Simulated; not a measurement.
# Ru_Al in Al2O3 (R-3c): charge-transition levels and formation energies, part 2 of 2

Aim: at which Fermi levels does Ru_Al in Al2O3 (R-3c) change its charge? The model is a cell of 80 host atoms with 1 Al taken out and 1 Ru put in.

Place-levels on PBEsol runs: charge-transition levels and formation energies with image-charge correction and potential alignment at the atomic sites; PAW set soft_1.

So far: Set-up; The runs of each charge state.

**3. Placing the levels, PBEsol**

A charged cell interacts with its images and the background, and its potential has another zero than the host's. place-levels removes the first by a point-charge model, screened by the static dielectric constant since the ions have relaxed around the charge, and the second by comparing potentials at atoms far from the defect.

The host is a run of the defect-free crystal in the same cutoffs, grids and k-points, so that basis and sampling errors cancel in part in the differences. The host is run in a cell of 10 atoms on a matching mesh. Its band edges are searched through the zone by a band path, so the gap is smaller than, or equal to, that on the mesh. Chemical potentials are energies per atom of Al (fcc) and Ru (hcp), run with the same functional and cutoff.

levels.point.yaml

```yaml
host:
  run: host.point.run
states: [qm1.point.run, qm1_M4.point.run, qm1_M2.point.run, q0_M1.point.run, q0_M5.point.run, q0_M3.point.run, qp1.point.run, qp1_M4.point.run, qp1_M2.point.run, qp2_M1.point.run, qp2_M3.point.run]
geometry_from:
  qm1.point.run: qm1.relax.run
  qm1_M4.point.run: qm1_M4.relax_smeared.run
  qm1_M2.point.run: qm1_M2.relax.run
  q0_M1.point.run: q0_M1.relax.run
  q0_M5.point.run: q0_M5.relax.run
  q0_M3.point.run: q0_M3.relax.run
  qp1.point.run: qp1.relax_smeared.run
  qp1_M4.point.run: qp1_M4.relax.run
  qp1_M2.point.run: qp1_M2.relax.run
  qp2_M1.point.run: qp2_M1.relax_smeared.run
  qp2_M3.point.run: qp2_M3.relax.run
  host.point.run: host.relax.run
chemical_potentials:
  Al:
    energy: -524.554572
    dataset: <sha256 of the dataset>
  Ru:
    energy: -5816.549489
    dataset: "<sha256 of the dataset>"
epsilon: [3.29, 3.29, 3.26]
static_epsilon: [9.66, 9.66, 11.75]
vertical:
  - { from: qm1.point.run, to: qm1.point_neutral.run }
  - { from: qm1_M4.point.run, to: qm1_M4.point_neutral.run }
  - { from: qm1_M2.point.run, to: qm1_M2.point_neutral.run }
  - { from: qp1.point.run, to: qp1.point_neutral.run }
  - { from: qp1_M4.point.run, to: qp1_M4.point_neutral.run }
  - { from: qp1_M2.point.run, to: qp1_M2.point_neutral.run }
  - { from: qp2_M1.point.run, to: qp2_M1.point_neutral.run }
  - { from: qp2_M3.point.run, to: qp2_M3.point_neutral.run }
```

Run with:

```console
> dft place-levels levels.point.yaml -- --threads 4 --pin off --max-ram 15073MiB
```

What it wrote:

```text
[... repeated set-up lines and file paths are left out, and long positions are rounded to six places ...]
(+2/+1) 0.824 eV above the valence edge, 5.215 eV under the conduction edge
(+1/0) 1.934 eV above the valence edge, 4.104 eV under the conduction edge
(0/-1) 3.360 eV above the valence edge, 2.678 eV under the conduction edge
formation energy of charge +2: +4.353 eV with the Fermi level at the valence edge
formation energy of charge +1: +5.176 eV with the Fermi level at the valence edge
formation energy of charge 0: +7.111 eV with the Fermi level at the valence edge
formation energy of charge -1: +10.471 eV with the Fermi level at the valence edge
vertical -1 to 0: no energy, since no alignment is typed
  the change from vertical[0].from (qm1.point.run) to vertical[0].to (qm1.point_neutral.run): by its potential at epsilon [3.29, 3.29, 3.26] it stands at 0.422 0.423 0.422, with an rms radius of about 1.6 Å (0.9 0.9 0.9 Å across the planes of the cell's [...]
vertical -1 to 0: no energy, since no alignment is typed
  the change from vertical[1].from (qm1_M4.point.run) to vertical[1].to (qm1_M4.point_neutral.run): by its potential at epsilon [3.29, 3.29, 3.26] it stands at 0.424 0.424 0.431, with an rms radius of about 2.3 Å (1.3 1.4 1.3 Å across the planes of the cell's [...]
vertical -1 to 0: no energy, since no alignment is typed
  the change from vertical[2].from (qm1_M2.point.run) to vertical[2].to (qm1_M2.point_neutral.run): by its potential at epsilon [3.29, 3.29, 3.26] it stands at 0.415 0.434 0.424, with an rms radius of about 1.9 Å (1.2 1.1 1.0 Å across the planes of the cell's [...]
vertical +1 to 0: no energy, since no alignment is typed
  the change from vertical[3].from (qp1.point.run) to vertical[3].to (qp1.point_neutral.run): by its potential at epsilon [3.29, 3.29, 3.26] it stands at 0.423 0.423 0.424, with an rms radius of about 1.9 Å (1.1 1.1 1.1 Å across the planes of the cell's [...]
vertical +1 to 0: no energy, since no alignment is typed
  the change from vertical[4].from (qp1_M4.point.run) to vertical[4].to (qp1_M4.point_neutral.run): by its potential at epsilon [3.29, 3.29, 3.26] it stands at 0.429 0.426 0.439, with an rms radius of about 1.6 Å (0.9 1.1 0.7 Å across the planes of the cell's [...]
vertical +1 to 0: no energy, since no alignment is typed
  the change from vertical[5].from (qp1_M2.point.run) to vertical[5].to (qp1_M2.point_neutral.run): by its potential at epsilon [3.29, 3.29, 3.26] it stands at 0.417 0.434 0.419, with an rms radius of about 1.8 Å (1.0 1.1 1.0 Å across the planes of the cell's [...]
vertical +2 to 0: no energy, since no alignment is typed
  the change from vertical[6].from (qp2_M1.point.run) to vertical[6].to (qp2_M1.point_neutral.run): by its potential at epsilon [3.29, 3.29, 3.26] it stands at 0.426 0.424 0.424, with an rms radius of about 2.0 Å (1.1 1.1 1.1 Å across the planes of the cell's [...]
vertical +2 to 0: no energy, since no alignment is typed
  the change from vertical[7].from (qp2_M3.point.run) to vertical[7].to (qp2_M3.point_neutral.run): by its potential at epsilon [3.29, 3.29, 3.26] it stands at 0.424 0.424 0.424, with an rms radius of about 1.9 Å (1.1 1.1 1.1 Å across the planes of the cell's [...]
  edges by pbesol, gap 6.038 eV; the host is sampled to repeats of 19.09 Å
  the defect's cells are sampled to repeats of 19.09 Å, like sampling
  charge +2: -49133.8162 eV with its correction of +1.471 eV, at epsilon [9.66, 9.66, 11.75], aligned at sites: +0.2779 eV, mean over 29 atomic sites at or beyond 4.77 Å from the defect at [0.4260, 0.4260, 0.4260], with +0.000000 for the charge's moments and [...]
  charge +1: -49125.4872 eV with its correction of +0.514 eV, at epsilon [9.66, 9.66, 11.75], aligned at sites: +0.2853 eV, mean over 29 atomic sites at or beyond 4.77 Å from the defect at [0.4260, 0.4260, 0.4260], with +0.000000 for the charge's moments and [...]
  charge 0: +0.000 eV for its dipole among its images, +0.019 omitted
  charge -1: -49105.1818 eV with its correction of -0.029 eV, at epsilon [9.66, 9.66, 11.75], aligned at sites: +0.2581 eV, mean over 29 atomic sites at or beyond 4.77 Å from the defect at [0.4260, 0.4260, 0.4260], with -0.000850 for the charge's moments and [...]
  charge +2: states[9] (qp2_M1.point.run) stands 0.395 eV higher, with a moment of 1.00 μB against 3.00
  charge +1: states[6] (qp1.point.run) stands 0.474 eV higher, with a moment of 0.00 μB against 2.00
  states[6] (qp1.point.run): levels filled in part (TS 0.031 eV): its energy is of no whole electron's
  charge +1: states[7] (qp1_M4.point.run) stands 2.058 eV higher, with a moment of 4.00 μB against 2.00
  charge 0: states[5] (q0_M3.point.run) stands 1.964 eV higher, with a moment of 3.00 μB against 1.00
  charge 0: states[4] (q0_M5.point.run) stands 3.095 eV higher, with a moment of 5.00 μB against 1.00
  charge -1: states[2] (qm1_M2.point.run) stands 1.930 eV higher, with a moment of 2.00 μB against 0.00
  charge -1: states[1] (qm1_M4.point.run) stands 2.967 eV higher, with a moment of 4.00 μB against 0.00
  of states[10] (qp2_M3.point.run): it parts from the run that its charge is read beside by 2 carriers, of which the mean alone is read, by its potential at epsilon [3.29, 3.29, 3.26], taken for that of held ions (one typed too small widens it): that is [...]
  of states[0] (qm1.point.run): the far atoms show a dipole or second moment of the defect's charge, for which the correction takes or leaves out 0.054 eV: further moments aren't read, and the relaxed atoms' own pattern can pass for one, so compare a larger [...]
  of states[9] (qp2_M1.point.run): it parts from the run that its charge is read beside by 2 carriers, of which the mean alone is read, by its potential at epsilon [3.29, 3.29, 3.26], taken for that of held ions (one typed too small widens it): that is [...]
  of states[7] (qp1_M4.point.run): its displacements don't fall off away from the defect: farther atoms stand 0.01 Å off the host's places. [...]
  of states[5] (q0_M3.point.run): its moments are held at its close (magnetization.spin_locking), by a field of 0.546 eV a Bohr magneton, and its energy and levels are of the state that this holds: a run that lets them go can end lower; [...]
  of states[4] (q0_M5.point.run): its alignment with the host at atomic sites is doubtful: the mean over the far sites moves by -0.0654 eV from their farther parts to their nearer, more than 0.05 eV. [...]
  of states[2] (qm1_M2.point.run): its displacements don't fall off away from the defect: farther atoms stand 0.012 Å off the host's places. [...]
  of states[1] (qm1_M4.point.run): it parts from the run at its places by a charge that spreads by about 1.4 Å along one vector (1.4 Å or more is wide), by its potential at epsilon [3.29, 3.29, 3.26], taken for that of held ions (one typed too small widens [...]
  of vertical[1].from (qm1_M4.point.run): its displacements don't fall off away from the defect: farther atoms stand 0.013 Å off the host's places. [...]
  of vertical[1].to (qm1_M4.point_neutral.run): its displacements don't fall off away from the defect: farther atoms stand 0.013 Å off the host's places. [...]
  of vertical[2].from (qm1_M2.point.run): its displacements don't fall off away from the defect: farther atoms stand 0.012 Å off the host's places. [...]
  of vertical[2].to (qm1_M2.point_neutral.run): its displacements don't fall off away from the defect: farther atoms stand 0.012 Å off the host's places. [...]
  vertical[3].from (qp1.point.run): levels filled in part (TS 0.031 eV): its energy is of no whole electron's
  of vertical[4].from (qp1_M4.point.run): its displacements don't fall off away from the defect: farther atoms stand 0.01 Å off the host's places. [...]
  of vertical[4].to (qp1_M4.point_neutral.run): its displacements don't fall off away from the defect: farther atoms stand 0.01 Å off the host's places. [...]
  of vertical[6].from (qp2_M1.point.run): it parts from the run that its charge is read beside by 2 carriers, of which the mean alone is read, by its potential at epsilon [3.29, 3.29, 3.26], taken for that of held ions (one typed too small widens it): that is [...]
  of vertical[7].from (qp2_M3.point.run): it parts from the run that its charge is read beside by 2 carriers, of which the mean alone is read, by its potential at epsilon [3.29, 3.29, 3.26], taken for that of held ions (one typed too small widens it): that is [...]
```

Run time: 1.1 s. Hardware: 4 threads of Arm Neoverse V2, shared host.

Levels between the charges placed, in eV above the valence top:

```tsv
	gap (eV)	(+2/+1)	(+1/0)	(0/−1)
PBEsol	6.04	0.82	1.93	3.36
```

Corrections by state:

```tsv
charge	moment (μB)	image terms and alignment (eV)	band filling (eV)	ε used	over the lowest of its charge, as the program ranks them, band filling apart (eV)
+2	3.0	1.471	-	principal values (9.66, 9.66, 11.75)	0.000
+1	2.0	0.514	-	principal values (9.66, 9.66, 11.75)	0.000
0	1.0	0.000	-	-	0.000
−1	0.0	-0.029	-	principal values (9.66, 9.66, 11.75)	0.000
+2	1.0	1.458	-	principal values (9.66, 9.66, 11.75)	0.395
+1	0.0	0.507	-	principal values (9.66, 9.66, 11.75)	0.474
+1	4.0	0.525	-	principal values (9.66, 9.66, 11.75)	2.058
0	3.0	0.000	-	-	1.964
0	5.0	0.000	-	-	3.095
−1	2.0	-0.044	-	principal values (9.66, 9.66, 11.75)	1.930
−1	4.0	-0.058	-	principal values (9.66, 9.66, 11.75)	2.967
```

The charged structures listed were also run neutral, and place-levels reads from each pair, by the potential or the spins, how wide the charge is by which they differ; that can be the carrier of either run.

```tsv
charge	rms radius (Å)	spread where it is widest against the cell (Å)	wide from (Å)	reading
+2	1.9	1.11	1.36	narrow
+1	1.8	1.10	1.36	narrow
−1	1.6	0.91	1.36	narrow
```

The neutral runs of these pairs need not share the spin of the lowest neutral state, and very wide values only mean spread over the cell.

From the program's caveats on the states, each cut to its opening words:

- charge +2 (3 μB), +2 (1 μB): it parts from the run that its charge is read beside by 2 carriers, of which the mean alone is read, by its potential at epsilon [3.29, 3.29, 3.26], taken for [...]
- charge −1: the far atoms show a dipole or second moment of the defect's charge, for which the correction takes or leaves out 0.054 eV: further moments aren't read, and [...]
- charge +1 (4 μB): its displacements don't fall off away from the defect: farther atoms stand 0.01 Å off the host's places
- charge +1 (4 μB): its moments are held at its close (magnetization.spin_locking), by a field of 0.636 eV a Bohr magneton, and its energy and levels are of the state that this [...]
- charge 0 (3 μB): its moments are held at its close (magnetization.spin_locking), by a field of 0.546 eV a Bohr magneton, and its energy and levels are of the state that this [...]
- charge 0 (5 μB): its alignment with the host at atomic sites is doubtful: the mean over the far sites moves by -0.0654 eV from their farther parts to their nearer, more than [...]
- charge 0 (5 μB), −1 (4 μB): its displacements don't fall off away from the defect: farther atoms stand 0.013 Å off the host's places
- charge 0 (5 μB): its moments are held at its close (magnetization.spin_locking), by a field of 0.057 eV a Bohr magneton, and its energy and levels are of the state that this [...]
- charge −1 (2 μB): its displacements don't fall off away from the defect: farther atoms stand 0.012 Å off the host's places
- charge −1 (2 μB): its moments are held at its close (magnetization.spin_locking), by a field of 0.465 eV a Bohr magneton, and its energy and levels are of the state that this [...]
- charge −1 (4 μB): it parts from the run at its places by a charge that spreads by about 1.4 Å along one vector (1.4 Å or more is wide), by its potential at epsilon [3.29, 3.29, [...]
- charge −1 (4 μB): its alignment with the host at atomic sites is doubtful: the mean over the far sites moves by -0.0696 eV from their farther parts to their nearer, more than [...]
- charge −1 (4 μB): its moments are held at its close (magnetization.spin_locking), by a field of 0.075 eV a Bohr magneton, and its energy and levels are of the state that this [...]

The host's formation energy from the elements is -3.093 eV per atom; it sets how far the chemical potentials can move.

Limit set by the element alone; other compounds of these elements are not counted. Chemical potentials from the elements' reference states: Al 0.00 eV, O -5.15 eV, Ru 0.00 eV. Formation energy by charge state (Al-rich; gap 6.04 eV):

```tsv
charge	at valence top (eV)	at conduction bottom (eV)	correction included (eV)
+2	4.35	16.43	1.47
+1	5.18	11.21	0.51
0	7.11	7.11	0.00
−1	10.47	4.43	-0.03
```

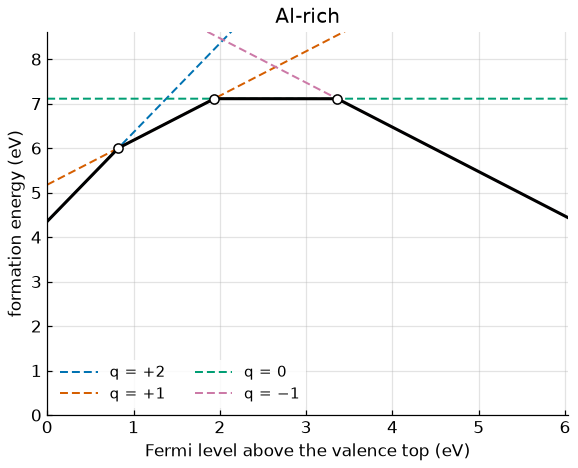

Formation energy against Fermi level; the thick line follows the lowest charge state and circles mark the transition levels.

Limit set by the element alone; other compounds of these elements are not counted. Chemical potentials from the elements' reference states: O 0.00 eV, Al -7.73 eV, Ru 0.00 eV. Formation energies (O-rich), with the Fermi level at the valence top and at the conduction bottom (gap 6.04 eV):

```tsv
charge	at valence top (eV)	at conduction bottom (eV)	correction included (eV)
+2	-3.38	8.70	1.47
+1	-2.56	3.48	0.51
0	-0.62	-0.62	0.00
−1	2.74	-3.30	-0.03
```

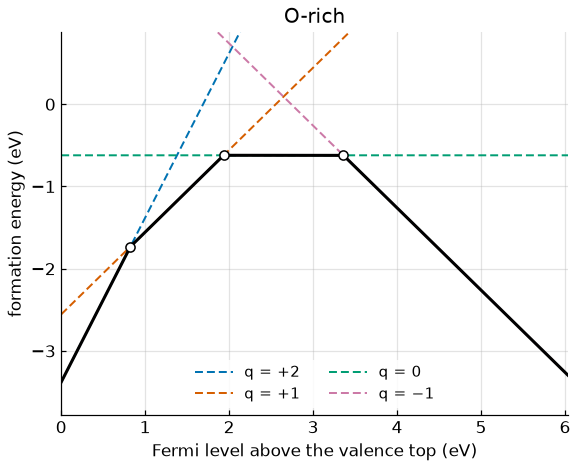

Formation energy against Fermi level; the thick line follows the lowest charge state and circles mark the transition levels.

**4. What came out**

| Item | Value |
| --- | --- |
| gap of the host | 6.04 eV (PBEsol) |
| level (plus 2/plus 1) | 0.82 eV above the valence top |
| level (plus 1/0) | 1.93 eV above the valence top |
| level (0/minus 1) | 3.36 eV above the valence top |
| lowest of the charges placed, just above the valence top (0.02 eV) | +2 |
| lowest of the charges placed, just below the conduction bottom (0.02 eV) | −1 |
| lowest formation energy at mid-gap of the charges run, Al-rich | 7.11 eV |
| lowest formation energy at mid-gap of the charges run, O-rich | -0.62 eV |

Of the charges placed (−1, 0, +1 and +2), the lowest changes at 0.82 eV (+2/+1), 1.93 eV (+1/0) and 3.36 eV (0/−1) above the valence top, in a gap of 6.04 eV. (+2/+1) lies nearer to a band edge than the share of the finite-size correction in it (0.96 eV), and that correction holds for a localised charge alone. Charges above +2 and below −1 were not placed, so these runs say nothing of levels that involve them. States placed: +2 at 3 μB and 1 μB; +1 at 2 μB, 0 μB and 4 μB; 0 at 1 μB, 3 μB and 5 μB; −1 at 0 μB, 2 μB and 4 μB. Other spin states or structures, where not listed, weren't placed. Ru is taken at its element; compounds, which aren't counted here, bound the chemical potentials and would shift these formation energies. The lowest formation energy (O-rich) is negative across the gap, so the defect would form by itself: these chemical potentials lie beyond what competing compounds allow, or the host is unstable against it. The program doubts the alignment of potentials for at least one state, a sign that the cell is small. Limits: PBEsol makes the gap too small and tends to spread out bound carriers; where a gas molecule sets a chemical potential or the host's formation energy, its binding is uncorrected; spin–orbit coupling, which can matter with heavy atoms, is left out.

Computed beside measured:

| quantity | measured | PBEsol |
| --- | --- | --- |
| band gap (least gap of the host; the measured gap is an optical one, which needn't be the least gap) (eV) | 8.7 | 6.04 (-2.66 eV) |

Measured values from pmc:5906618 (2018).

Verdict: The band gap is off by -2.66 eV: a clear miss. Local and semilocal functionals usually give gaps below the measured ones. An optical gap can lie under the band gap by the exciton's binding. Zero-point and thermal motion shift the measured gap.

[Logs are printed without paths, hosts, clocks, repeated set-up lines and the standing remarks that a program may print on its own settings, such as how far it seeks lower states.]

[Hosts, paths, dates, database ids (printed as entryN), source tags and the programs' standing remarks are cut or masked in the printed files.]

[Where a table of states has a column of steps, it counts the stored structures, which are thinned; the runs took as many ionic steps or more.]

[A defect's name tells the site on which it was built; relaxed atoms can leave that site.]

[For some hosts the program warned that the k-mesh of the response run may be too coarse for force constants and the static dielectric constant; such warnings are not shown here.]
